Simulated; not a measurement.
# SrB6: one candidate of a structure search, part 2 of 3

The task: take a trial cell of SrB6 to zero force and stress.

DFT PBE, scalar-relativistic, plane waves, PAW. The steps go on from the part before.

### Step 3. Coarse relaxation

The input, input.yaml:

```yaml
crystal:
  lattice:
    - [-2.95526321, 2.95526321, 2.92680753]
    - [2.95526321, -2.95526321, 2.92680753]
    - [2.95526321, 2.95526321, -2.92680753]
  atoms:
    - { symbol: Sr, position: [0.0, 0.0, 0.0] }
    - { symbol: B, position: [0.0, 0.70852059, 0.70852059] }
    - { symbol: B, position: [0.0, 0.29147941, 0.29147941] }
    - { symbol: B, position: [0.71164656, 0.71164656, 0.0] }
    - { symbol: B, position: [0.28835344, 0.28835344, 0.0] }
    - { symbol: B, position: [0.70852059, 0.0, 0.70852059] }
    - { symbol: B, position: [0.29147941, 0.0, 0.29147941] }
basis:
  ecutwfc: 420
kpoints:
  mp_grid: { grid: [4, 4, 4] }
hamiltonian:
  xc: pbe
scf:
  occupations: { method: gaussian, width: 0.1 }
  lower_state_search: "off"
output:
  forces: true
  stress: true
  eigenvalues: true
relax:
  adjacent_minimum: "off"
  f_tol: 0.04
  max_steps: 70
  cell: { stress_tol: 0.4 }
```

Launch:

```console
$ dft run input.yaml --threads 1 --pin off --max-ram 2048MiB --backend cpu --events-out ev --progress --plain --runs-dir out
```

What it wrote:

```text
Warning: RAYON_NUM_THREADS=1 ignored (pool sized by the plan → 1); use --threads N
Engine: dft, x86_64-unknown-linux-gnu
Pseudopotentials: kind: paw
Pseudopotential: Sr, paw, valence charge 10, recommended cutoff 420 eV (normal), Sr.paw
Pseudopotential: B, paw, valence charge 3, recommended cutoff 420 eV (normal), B.paw
Functional definition: PBE
  parameter kappa = 0.804
  parameter beta = 0.06672455060314922
  exchange = pbe_x(kappa = kappa, mu = beta*pi^2/3)
  correlation = pbe_c(beta = beta)
Crystal: 7 atoms, lattice volume = 102.246 Å³
Basis set: ecut = 420 eV, 1985 PW (Γ), exchange–correlation on 72×72×72 points (8 copies of the dense FFT grid, shifted against one another)
Bands: 21, of which v1, the nominal top of the filled ones, is band 14 counted from 1 (13 counted from 0)
Symmetry: 16 space group operations
Space group: I4/mmm (ITA 139), of the structure as read, at distance tolerance 4.7e-5 Å
k-points: 13 of 64
Non-local potential: Sr, projectors of the file, l = 0: 3, l = 1: 2, l = 2: 2
Non-local potential: B, projectors of the file, l = 0: 2, l = 1: 2, l = 2: 1
PAW form: soft (Blöchl's): semilocal exchange-correlation on the pseudo side does not see the compensation charge
PAW one-centre angular grid: Sr, 110 points (default); XC on 64 Gauss nodes
PAW one-centre angular grid: B, 110 points (default); XC on 64 Gauss nodes
Initial density: superposition of atomic densities (neutral atoms: chi_scale 0, normalization atom), corrected by the library's trained network
Initial wavefunctions: pseudopotential atomic-orbital guess
Functional: x = pbe(κ = 0.804, μ = 0.2195149727645171), c = pbe(β = 0.06672455060314922)
SCF iter   1: F=—  HF=-4441.333726 eV  |F-HF|=—  |Δ(HF+E_count)|=         —  Δρ=1.90e-2  dr2=1.78e-1  ethr=1.77e-3  ⟨swp⟩=6.5  Hψ=1737  notcnv=0  defer=2
preconditioner: auto → Resta (q_TF=auto, 2.199 Å⁻¹)  ε∞=9.4  [insulator: Δε(μ)=0.177 eV  Ē_g=5.662 eV  σ=0.100 eV  W_gap=0.51  n_scr=18 (ndim 8)  ℏωp=16.4 eV  f_vac=0.000  D(μ)=3.07/eV (n_scr^D=18)  ε∞_Penn≈9.4]
SCF iter   2: F=—  HF=-4441.335466 eV  |F-HF|=—  |Δ(HF+E_count)|=   1.74e-3  Δρ=1.08e-2  dr2=5.62e-2  ethr=6.37e-4  ⟨swp⟩=1.0  Hψ=377  notcnv=0  defer=2
preconditioner: auto → Kerker (q_TF=auto, 2.199 Å⁻¹)  [metal: Δε(μ)=0.147 eV  Ē_g=5.643 eV  σ=0.100 eV  W_gap=0.49  n_scr=18 (ndim 8)  ℏωp=16.4 eV  f_vac=0.000  D(μ)=3.04/eV (n_scr^D=18)]
SCF iter   3: F=—  HF=-4441.340091 eV  |F-HF|=—  |Δ(HF+E_count)|=   4.62e-3  Δρ=1.34e-3  dr2=3.14e-3  ethr=2.01e-4  ⟨swp⟩=1.6  Hψ=347  notcnv=0  defer=2
SCF iter   4: F=—  HF=-4441.340780 eV  |F-HF|=—  |Δ(HF+E_count)|=   6.90e-4  Δρ=5.81e-4  dr2=6.75e-4  ethr=1.12e-5  ⟨swp⟩=2.2  Hψ=392  notcnv=0  defer=2
SCF iter   5: F=—  HF=-4441.340996 eV  |F-HF|=—  |Δ(HF+E_count)|=   2.16e-4  Δρ=9.40e-5  dr2=1.07e-5  ethr=2.41e-6  ⟨swp⟩=2.0  Hψ=386  notcnv=0  defer=2
SCF iter   6: F=—  HF=-4441.340996 eV  |F-HF|=—  |Δ(HF+E_count)|=   6.27e-8  Δρ=2.48e-5  dr2=9.45e-7  ethr=3.81e-8  ⟨swp⟩=2.0  Hψ=402  notcnv=0  defer=2
SCF iter   7: F=-4441.340996 eV  HF=-4441.340996 eV  |F-HF|=3.55e-8  |Δ(HF+E_count)|=   2.32e-7  Δρ=7.48e-6  dr2=5.29e-8  ethr=3.57e-10  ⟨swp⟩=9.9  Hψ=1606  notcnv=0
SCF 1 converged in 7 iterations: F = -4441.340996 eV  dr2 = 5.29e-8
relax step   1: F+E_penalty+E_count = -4441.34099637 eV  Δ(F+E_penalty+E_count) = +0.000e0 eV  max|allowed force component| = 9.730e0 eV/Å  Δτ_max = 0.0000 Å  P = +35.993 GPa  Ω = 102.246 Å³  (7 SCF iters, dr2 threshold 1.00e-7 eV, accepted)
Crystal: 7 atoms, lattice volume = 90.228 Å³
Basis set: ecut = 420 eV, 1745 PW (Γ), exchange–correlation on 72×72×72 points (8 copies of the dense FFT grid, shifted against one another)
Initial density: handed on by an earlier stage of this run
Initial wavefunctions: those handed on with the density
iter 1 solved again at ethr=2.31e-3 eV; its pass at ethr=3.10e-3 eV (dr2=6.47e-1 eV) is discarded
SCF iter   1: F=—  HF=-4448.421194 eV  |F-HF|=—  |Δ(HF+E_count)|=         —  Δρ=2.97e-2  dr2=6.47e-1  ethr=2.31e-3  ⟨swp⟩=1.1  Hψ=1984  notcnv=0
preconditioner: auto → Kerker (q_TF=auto, 2.245 Å⁻¹)  [metal: Δε(μ)=0.010 eV  Ē_g=9.104 eV  σ=0.100 eV  W_gap=0.06  n_scr=18 (ndim 8)  ℏωp=19.9 eV  f_vac=0.000  D(μ)=5.24/eV (n_scr^D=54)]
SCF iter   2: F=—  HF=-4448.295054 eV  |F-HF|=—  |Δ(HF+E_count)|=   1.26e-1  Δρ=1.53e-2  dr2=1.16e-1  ethr=2.31e-3  ⟨swp⟩=2.8  Hψ=474  notcnv=0
preconditioner: auto → Resta (q_TF=auto, 2.245 Å⁻¹)  ε∞=5.7  [insulator: Δε(μ)=0.146 eV  Ē_g=9.201 eV  σ=0.100 eV  W_gap=0.66  n_scr=18 (ndim 8)  ℏωp=19.9 eV  f_vac=0.000  D(μ)=3.37/eV (n_scr^D=18)  ε∞_Penn≈5.7]
SCF iter   3: F=—  HF=-4448.282241 eV  |F-HF|=—  |Δ(HF+E_count)|=   1.28e-2  Δρ=3.33e-3  dr2=5.20e-3  ethr=4.13e-4  ⟨swp⟩=2.9  Hψ=465  notcnv=0
SCF iter   4: F=—  HF=-4448.282133 eV  |F-HF|=—  |Δ(HF+E_count)|=   1.08e-4  Δρ=3.26e-4  dr2=1.32e-4  ethr=1.86e-5  ⟨swp⟩=1.0  Hψ=305  notcnv=0
SCF iter   5: F=—  HF=-4448.282149 eV  |F-HF|=—  |Δ(HF+E_count)|=   1.60e-5  Δρ=1.39e-4  dr2=2.11e-5  ethr=4.73e-7  ⟨swp⟩=2.4  Hψ=436  notcnv=0
SCF iter   6: F=—  HF=-4448.282153 eV  |F-HF|=—  |Δ(HF+E_count)|=   4.19e-6  Δρ=3.33e-5  dr2=9.27e-7  ethr=7.53e-8  ⟨swp⟩=2.6  Hψ=396  notcnv=0
SCF iter   7: F=-4448.282154 eV  HF=-4448.282154 eV  |F-HF|=2.47e-10  |Δ(HF+E_count)|=   4.27e-7  Δρ=4.11e-6  dr2=2.06e-8  ethr=2.50e-9  ⟨swp⟩=8.1  Hψ=1365  notcnv=0
SCF 2 converged in 7 iterations: F = -4448.282154 eV  dr2 = 2.06e-8
relax step   2: F+E_penalty+E_count = -4448.28215356 eV  Δ(F+E_penalty+E_count) = -6.941e0 eV  max|allowed force component| = 7.864e0 eV/Å  Δτ_max = 0.1946 Å  P = +21.687 GPa  Ω = 90.228 Å³  energy of the carried Pulay correction = +9.504e-3 eV  (7 SCF iters, dr2 threshold 7.00e-7 eV, accepted)
Crystal: 7 atoms, lattice volume = 86.061 Å³
Basis set: ecut = 420 eV, 1705 PW (Γ), exchange–correlation on 72×72×72 points (8 copies of the dense FFT grid, shifted against one another)
SCF iter   1: F=—  HF=-4455.454334 eV  |F-HF|=—  |Δ(HF+E_count)|=         —  Δρ=4.84e-2  dr2=3.84e0  ethr=3.10e-3  ⟨swp⟩=8.7  Hψ=1767  notcnv=0
preconditioner: auto → Kerker (q_TF=auto, 2.263 Å⁻¹)  [metal: Δε(μ)=0.053 eV  Ē_g=8.998 eV  σ=0.100 eV  W_gap=0.27  n_scr=16 (ndim 8)  ℏωp=20.4 eV  f_vac=0.000  D(μ)=3.73/eV (n_scr^D=42)]
SCF iter   2: F=—  HF=-4454.635369 eV  |F-HF|=—  |Δ(HF+E_count)|=   8.19e-1  Δρ=2.61e-2  dr2=1.08e0  ethr=3.10e-3  ⟨swp⟩=2.8  Hψ=522  notcnv=0  defer=25
SCF iter   3: F=—  HF=-4454.309650 eV  |F-HF|=—  |Δ(HF+E_count)|=   3.26e-1  Δρ=2.22e-3  dr2=7.96e-3  ethr=3.10e-3  ⟨swp⟩=2.8  Hψ=456  notcnv=0  defer=25
SCF iter   4: F=—  HF=-4454.308203 eV  |F-HF|=—  |Δ(HF+E_count)|=   1.45e-3  Δρ=7.91e-4  dr2=4.41e-4  ethr=2.84e-5  ⟨swp⟩=2.8  Hψ=545  notcnv=0  defer=18
SCF iter   5: F=—  HF=-4454.308211 eV  |F-HF|=—  |Δ(HF+E_count)|=   7.95e-6  Δρ=1.46e-4  dr2=2.94e-5  ethr=1.58e-6  ⟨swp⟩=1.5  Hψ=293  notcnv=0  defer=18
SCF iter   6: F=—  HF=-4454.308214 eV  |F-HF|=—  |Δ(HF+E_count)|=   2.76e-6  Δρ=3.35e-5  dr2=1.10e-6  ethr=1.05e-7  ⟨swp⟩=2.5  Hψ=392  notcnv=0  defer=18
SCF iter   7: F=-4454.308214 eV  HF=-4454.308214 eV  |F-HF|=1.89e-8  |Δ(HF+E_count)|=   4.52e-7  Δρ=6.57e-6  dr2=4.67e-8  ethr=2.50e-9  ⟨swp⟩=12.2  Hψ=1633  notcnv=0
SCF 3 converged in 7 iterations: F = -4454.308214 eV  dr2 = 4.67e-8
relax step   3: F+E_penalty+E_count = -4454.30821415 eV  Δ(F+E_penalty+E_count) = -6.026e0 eV  max|allowed force component| = 4.595e0 eV/Å  Δτ_max = 0.1946 Å  P = +20.784 GPa  Ω = 86.061 Å³  energy of the carried Pulay correction = +1.308e-2 eV  (7 SCF iters, dr2 threshold 7.00e-7 eV, accepted)
[... from here on, the SCF cycles and remarks between the steps are left out ...]
relax step   4: F+E_penalty+E_count = -4455.35636669 eV  Δ(F+E_penalty+E_count) = -1.048e0 eV  max|allowed force component| = 1.034e1 eV/Å  Δτ_max = 0.1906 Å  P = +32.009 GPa  Ω = 98.235 Å³  energy of the carried Pulay correction = +3.045e-3 eV  (7 SCF iters, dr2 threshold 7.00e-7 eV, accepted)
relax step   5: F+E_penalty+E_count = -4458.49056169 eV  Δ(F+E_penalty+E_count) = -3.134e0 eV  max|allowed force component| = 1.689e0 eV/Å  Δτ_max = 0.0929 Å  P = +10.838 GPa  Ω = 113.167 Å³  energy of the carried Pulay correction = -7.717e-3 eV  (7 SCF iters, dr2 threshold 7.00e-7 eV, accepted)
relax step   6: F+E_penalty+E_count = -4459.54727174 eV  Δ(F+E_penalty+E_count) = -1.057e0 eV  max|allowed force component| = 4.058e-1 eV/Å  Δτ_max = 0.0492 Å  P = +6.141 GPa  Ω = 129.869 Å³  energy of the carried Pulay correction = -1.812e-2 eV  (6 SCF iters, dr2 threshold 7.00e-7 eV, accepted)
relax step   7: F+E_penalty+E_count = -4459.94709026 eV  Δ(F+E_penalty+E_count) = -3.998e-1 eV  max|allowed force component| = 4.770e-1 eV/Å  Δτ_max = 0.0208 Å  P = +2.099 GPa  Ω = 146.840 Å³  energy of the carried Pulay correction = -2.729e-2 eV  (7 SCF iters, dr2 threshold 7.00e-7 eV, accepted)
relax step   8: F+E_penalty+E_count = -4459.98998821 eV  Δ(F+E_penalty+E_count) = -4.290e-2 eV  max|allowed force component| = 7.626e-2 eV/Å  Δτ_max = 0.0115 Å  P = -0.525 GPa  Ω = 159.897 Å³  energy of the carried Pulay correction = -3.356e-2 eV  (7 SCF iters, dr2 threshold 7.00e-7 eV, accepted)
relax step   9: F+E_penalty+E_count = -4460.00257148 eV  Δ(F+E_penalty+E_count) = -1.258e-2 eV  max|allowed force component| = 3.627e-2 eV/Å  Δτ_max = 0.0075 Å  P = +0.014 GPa  Ω = 156.730 Å³  energy of the carried Pulay correction = -3.210e-2 eV  (6 SCF iters, dr2 threshold 7.00e-7 eV, accepted)
relax step  10: F+E_penalty+E_count = -4460.12870707 eV  Δ(F+E_penalty+E_count) = -1.261e-1 eV  max|allowed force component| = 1.750e-2 eV/Å  Δτ_max = 0.0000 Å  P = +0.665 GPa  Ω = 156.730 Å³  stress off target by 7.21e-1 GPa  SCF on the basis re-selected at this cell (its energy is not comparable with the rows above)  (6 SCF iters)
relax step  11: F+E_penalty+E_count = -4460.13619799 eV  Δ(F+E_penalty+E_count) = -7.491e-3 eV  max|allowed force component| = 4.518e-3 eV/Å  Δτ_max = 0.0033 Å  P = +0.094 GPa  Ω = 160.590 Å³  energy of the carried Pulay correction = -1.647e-3 eV  (6 SCF iters, dr2 threshold 7.00e-7 eV, accepted)
iter 1 solved again at ethr=4.35e-7 eV; its pass at ethr=3.10e-3 eV (dr2=1.22e-4 eV) is discarded
SCF iter   1: F=—  HF=-4460.137844 eV  |F-HF|=—  |Δ(HF+E_count)|=         —  Δρ=2.86e-5  dr2=1.74e-7  ethr=4.35e-7  ⟨swp⟩=4.2  Hψ=2575  notcnv=0
eigensolver tolerance schedule: the retry pair's looser diagonalisation over-reported the residual by 700.00 of it (diagonalisation noise at 0.11 of the residual, at the tolerance the schedule requests for it); recorded, not acted on — ethr = c·dr2/N_el stays at c = 1.0e-1
preconditioner: auto → Resta (q_TF=auto, 2.039 Å⁻¹)  ε∞=8.6  [insulator: Δε(μ)=0.142 eV  Ē_g=4.755 eV  σ=0.100 eV  W_gap=0.51  n_scr=18 (ndim 8)  ℏωp=13.1 eV  f_vac=0.000  D(μ)=6.66/eV (n_scr^D=54)  ε∞_Penn≈8.6]
SCF iter   2: F=—  HF=-4460.137849 eV  |F-HF|=—  |Δ(HF+E_count)|=   4.98e-6  Δρ=1.51e-5  dr2=5.12e-8  ethr=6.21e-10  ⟨swp⟩=3.0  Hψ=548  notcnv=0
SCF iter   3: F=—  HF=-4460.137849 eV  |F-HF|=—  |Δ(HF+E_count)|=   7.05e-7  Δρ=5.28e-6  dr2=6.77e-9  ethr=1.83e-10  ⟨swp⟩=2.0  Hψ=410  notcnv=0
iter 4 did not close the SCF: its close was put off for the readings that it lacked (scf_convergence_deferred on its scf_iter line)
SCF iter   4: F=-4460.137849 eV  HF=-4460.137849 eV  |F-HF|=3.93e-10  |Δ(HF+E_count)|=   9.63e-8  Δρ=4.44e-7  dr2=3.92e-10  ethr=2.42e-11  ⟨swp⟩=2.0  Hψ=414  notcnv=0
iter 5 did not close the SCF: its close was put off for the readings that it lacked (scf_convergence_deferred on its scf_iter line)
SCF iter   5: F=-4460.137849 eV  HF=-4460.137849 eV  |F-HF|=3.73e-11  |Δ(HF+E_count)|=  4.47e-10  Δρ=9.20e-8  dr2=2.38e-11  ethr=1.40e-12  ⟨swp⟩=2.1  Hψ=412  notcnv=0
SCF iter   6: F=-4460.137849 eV  HF=-4460.137849 eV  |F-HF|=0.00e0  |Δ(HF+E_count)|=  4.55e-11  Δρ=2.90e-8  dr2=1.52e-12  ethr=1.00e-12  ⟨swp⟩=3.5  Hψ=1053  notcnv=0
SCF 12 converged in 6 iterations: F = -4460.137849 eV  dr2 = 1.52e-12
relax step  12: F+E_penalty+E_count = -4460.13784933 eV  Δ(F+E_penalty+E_count) = -1.651e-3 eV  max|allowed force component| = 4.552e-3 eV/Å  Δτ_max = 0.0000 Å  P = +0.094 GPa  Ω = 160.590 Å³  stress off target by 9.83e-2 GPa  SCF on the basis re-selected at this cell (its energy is not comparable with the rows above)  (6 SCF iters)
basis re-selected at this cell: Δ(F+E_penalty+E_count) = -1.651e-3 eV, ΔP = +0.000 GPa vs the last step (what re-selecting the basis moved, of the pressure what is left beyond the Pulay correction that the steps carried, after the strain that the cell walked since its last selection, with what the two solves' SCF thresholds leave and, on support functions, any second-order correction that the steps lacked; it is no measure of the basis error at this ecutwfc). This SCF's stress stands 9.83e-2 GPa from its target on what of the cell is left free (relax.cell.stress_tol is 4.00e-1 GPa) and its largest allowed force component is 4.55e-3 eV/Å (relax.f_tol is 4.00e-2 eV/Å): within both
SCF converged after 6 iterations
Free energy (F): -4460.137849 eV
Harris-Foulkes:  -4460.137849 eV  (|F-HF|=0.00e0)
Internal energy: -4460.104539 eV  (E = F + TS)
E sigma→0 (E₀):  -4460.121194 eV
Entropy (-TS):   -0.033311 eV (-4.759 meV/atom)
Fermi energy:    1.331754 eV
--- Per-component energies (eV) ---
  E_band       = -185.574965
  E_kinetic    = 476.069523
  E_local      = -1162.774947  (includes V_loc(G=0)·N_el)
  E_nonlocal   = 292.820769
  E_hartree    = 311.870223
  E_xc         = -342.564765
  E_vxc        = -359.262635  (∫ρ·V_xc dr)
  E_paw        = -3165.657980  (= ΣΔE_a)
  E_vpaw       = -56.168103  (= ΣTr[D̂ρ^β])
  E_aug_tail   = -0.000011  (compensation charges beyond the density's cutoff)
  E_ewald      = -869.867351
  E_smearing   = -0.033311  (= −TS)
  E_closure    = 0.000000  (closes the sum)
  Σ components = -4460.137849   (vs F -4460.137849, Δ=0.00e0)
--- Forces (eV/Å), atoms counted from 1 ---
  atom   1  Sr    -0.00000000     0.00000000     0.00000000
  atom   2  B     -0.00455198    -0.00000000     0.00000000
  atom   3  B      0.00455198    -0.00000000    -0.00000000
  atom   4  B      0.00000000     0.00000000    -0.00404417
  atom   5  B      0.00000000     0.00000000     0.00404417
  atom   6  B     -0.00000000    -0.00455198     0.00000000
  atom   7  B      0.00000000     0.00455198    -0.00000000
  max |Σ_I F_I| component: 1.82e-17 eV/Å
--- Stress (GPa, compression-positive) ---
        0.098338       0.000000      -0.000000
        0.000000       0.098338       0.000000
       -0.000000       0.000000       0.084750
  P = ⅓ Tr σ = 0.0938 GPa (0.938 kbar)
--- Band table (eV; the first three rows and the last of 13) ---
  k-point 0: bands = ["-31.8389", "-14.0780", "-14.0780", "-14.0775", "-6.9229", "-5.6718", "-5.6710", "-0.1923", "-0.1772", "-0.1763", "-0.1763", "0.3663", "0.3663", "0.3672", "1.0404", "1.0411", "2.9642", "2.9660", "2.9660", "3.0874", "3.0877"]
  k-point 1: bands = ["-31.8389", "-14.0825", "-14.0786", "-14.0785", "-6.7291", "-5.8332", "-5.6742", "-1.2884", "-0.5656", "-0.2632", "0.1161", "0.3777", "0.5721", "0.7385", "1.3386", "1.5703", "2.4933", "2.6275", "2.8698", "3.7620", "3.8606"]
  k-point 2: bands = ["-31.8388", "-14.0869", "-14.0796", "-14.0789", "-6.3677", "-6.1585", "-5.6760", "-1.7867", "-0.8264", "-0.3384", "-0.0778", "0.6067", "0.7946", "1.1432", "1.4853", "1.9069", "1.9876", "2.4142", "2.8481", "5.1028", "5.1057"]
  k-point 12: bands = ["-31.8388", "-14.0827", "-14.0827", "-14.0822", "-6.3419", "-6.3414", "-5.5296", "-1.0115", "-1.0108", "-1.0108", "0.1257", "0.9500", "0.9505", "0.9585", "0.9585", "0.9589", "3.1238", "3.1254", "3.1254", "4.0711", "4.0724"]
--- Relaxed structure (10 steps of the walk, 10 accepted, 2 SCFs on fresh bases) ---
  F+E_penalty+E_count = -4460.13784933 eV   max|allowed force component| = 4.552e-3 eV/Å   (the final SCF, on the basis selected at the relaxed cell)
  cell:  # Å, volume = 160.5902 Å³
    - [-3.423897822322169, 3.423897822322169, 3.4246606813960767]
    - [3.423897822322169, -3.423897822322169, 3.4246606813960767]
    - [3.423897822322169, 3.423897822322169, -3.4246606813960767]
  atoms:
    - { symbol: Sr, position: [-1.9391350446103093e-18, -1.0160598681742118e-18, -9.230751764360914e-19] }
    - { symbol: B, position: [-1.939135044610309e-18, 0.6164019182560045, 0.6164019182560045] }
    - { symbol: B, position: [-1.9391350446103074e-18, 0.3835980817439953, 0.3835980817439953] }
    - { symbol: B, position: [0.6163846086611262, 0.6163846086611262, -9.230751764360925e-19] }
    - { symbol: B, position: [0.3836153913388738, 0.3836153913388738, -9.23075176436093e-19] }
    - { symbol: B, position: [0.6164019182560045, -1.0160598681742187e-18, 0.6164019182560045] }
    - { symbol: B, position: [0.3835980817439953, -1.0160598681742153e-18, 0.3835980817439953] }
```

Run time: 28 s. Hardware: 1 thread of Intel Xeon Platinum 8259CL at 2.50GHz (Skylake/Cascade Lake), shared host; peak memory 0.45 GiB.

The steps of the relaxation:

```
step  energy from step 1 (eV/cell)  largest force component (eV/Å)  pressure (GPa)  volume (Å³)
   1                        0.0000                          9.7303           35.99       102.25
   2                       -6.9412                          7.8640           21.69        90.23
   3                      -12.9672                          4.5948           20.78        86.06
   4                      -14.0154                         10.3365           32.01        98.23
   5                      -17.1496                          1.6888           10.84       113.17
   6                      -18.2063                          0.4058            6.14       129.87
   7                      -18.6061                          0.4770            2.10       146.84
   8                      -18.6490                          0.0763           -0.53       159.90
   9                      -18.6616                          0.0363            0.01       156.73
  10                      -18.7877                          0.0175            0.66       156.73
  11                      -18.7952                          0.0045            0.09       160.59
  12                      -18.7969                          0.0046            0.09       160.59
```

Step 1 is the start. Steps 10, 12 each repeat the geometry before them on a plane-wave basis chosen anew, so the energy can jump there without any move.

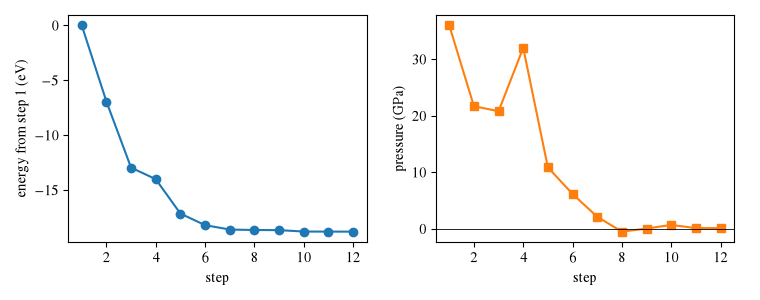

Energy and pressure along the relaxation.

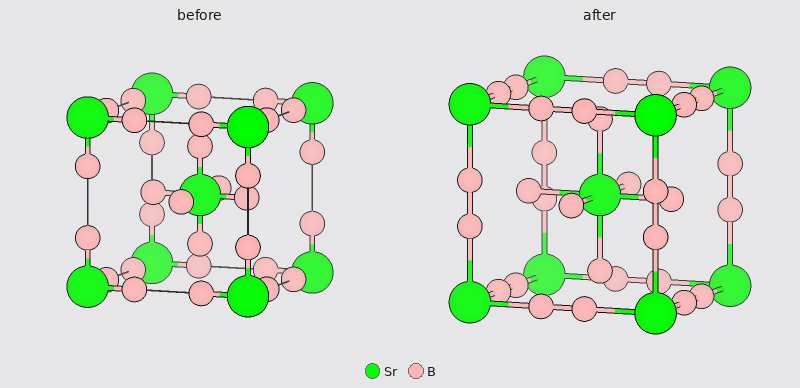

The structure before (left) and after (right) the relaxation, drawn at the same scale.

Lengths and angles in the start's conventional setting:

|  | before | after | change |
| --- | --- | --- | --- |
| a (Å) | 5.911 | 6.848 | +15.9 % |
| b (Å) | 5.911 | 6.848 | +15.9 % |
| c (Å) | 5.854 | 6.849 | +17.0 % |
| volume (Å³/atom) | 14.61 | 22.94 | +57.1 % |
| shortest distance (Å) | 1.688 | 1.594 | -5.6 % |
| space group (0.01 Å) | I4/mmm | Im-3m | changed |

The run keeps the 16 symmetry operations of the start, so it could not have lowered the symmetry.

(Continued in part 3 of 3.)
